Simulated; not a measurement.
# Li₂CO₃: crystal structure

Li₂CO₃ (space group C2/c, No. 15); a = 8.303 Å, b = 4.915 Å, c = 5.905 Å and β = 116.1°. The picture shows the structure after relaxing cell and atoms with LDA.

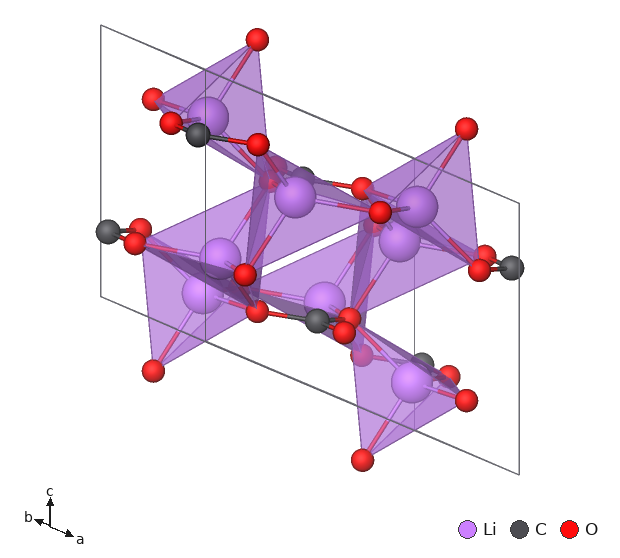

The Li atoms sit inside the shaded polyhedra. Thin lines mark the conventional cell. Atoms beyond the cell are drawn where they complete the neighbours of those inside.

Around each Li lie four O, at the corners of a distorted tetrahedron, 1.86–1.97 Å away. Around each C lie three O, in a flat triangle, 1.27–1.29 Å away. The LiO₄ tetrahedra share edges and corners with one another. The bonds link all atoms into one three-dimensional net.

With 4 formula units in a cell of 216.4 Å³ the density is 2.27 g/cm³. The relaxed cell's volume is 7.4 % smaller than the measured one.

Run time: 90 s on 4 threads of Arm Neoverse V1, shared host (cell relaxation, LDA, Li2CO3, 12 atoms, k-mesh 7×7×5, cutoff 420 eV).
